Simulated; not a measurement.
# Structure of CoWO₄

CoWO₄, monoclinic, space group P2/c (No. 13); a = 4.592 Å, b = 5.640 Å, c = 4.881 Å and β = 90.6°. This is the relaxed structure, by PBEsol.

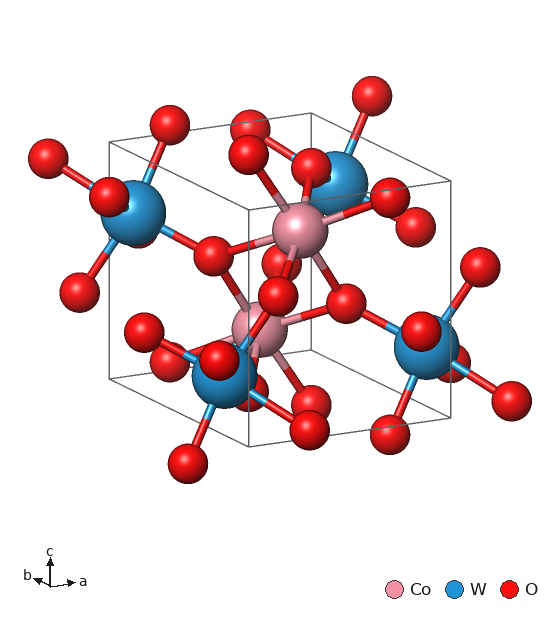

Thin lines mark the conventional cell. Atoms beyond the cell are drawn where they complete the neighbours of those inside.

## Read from the plot

1. By how many O atoms is Co surrounded, and in which shape?
2. How many O atoms surround each W, and how far away?

## Answers

1. Six O, at the corners of an octahedron, 2.02–2.05 Å away.
2. Six O, four at 1.82–1.92 Å and two at 2.10 Å.

Run time: 5.8 min on 4 threads of Arm Neoverse V2, shared host (cell relaxation, PBEsol, spin-polarised, CoWO4, 12 atoms, k-mesh 6×4×6, cutoff 420 eV).
